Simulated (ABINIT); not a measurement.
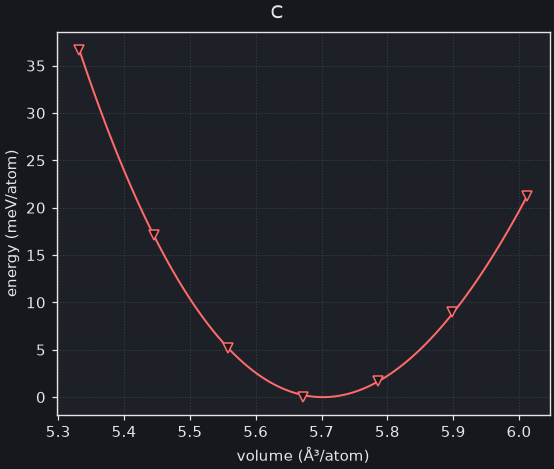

Plotted: energy against volume for C, space group P6_3/mmc (No. 194).

Starting cell:
```xyz
8
Lattice="2.5221 0.0000 0.0000 -1.2611 2.1842 0.0000 0.0000 0.0000 8.2371" Properties=species:S:1:pos:R:3 pbc="T T T"
C     1.2611    0.7281    6.9501
C     0.0000    1.4561    2.8315
C     1.2611    0.7281    5.4056
C     0.0000    1.4561    1.2870
C     0.0000    0.0000    7.4649
C     0.0000    0.0000    3.3463
C     0.0000    0.0000    4.8908
C     0.0000    0.0000    0.7722
```

Method: plane-wave DFT, no spin polarisation; energies at scaled volumes of the given cell, shape and fractions fixed, counted from the fit's minimum, third-order Birch-Murnaghan fit (ABINIT 10.8.3). Level: PBE.

k mesh 12×12×4; occupations Fermi–Dirac; smearing width 0.05 eV; potentials JTH PAW PBE v2.0; wave cutoff 517 eV; program settings ecut fine grid 1034.03 eV.

From this curve and the settings, what does the calculation give for the pressure at the same points?

The pressure falls from 31.99 GPa at volume 5.3317 Å³/atom to −21.49 GPa at 6.0124 Å³/atom, and changes sign near 5.69 Å³/atom.

```tsv
volume (Å³/atom)	pressure (GPa)
5.3317	31.99
5.4452	20.97
5.5586	10.85
5.6720	1.63
5.7855	-6.84
5.8989	-14.54
6.0124	-21.49
```

Keep in mind: pressures at fixed basis lie under the slope of the energies; shape and atomic fractions are frozen while scaling, which makes layered, chain and framework solids too stiff.

The PBE equation of state behind this (8 atoms in its input) needed 3.7 min on one thread of Arm Neoverse V2. Launch command: `abinit run.abi > log 2>&1`. The host was shared with other jobs, which can slow a run.
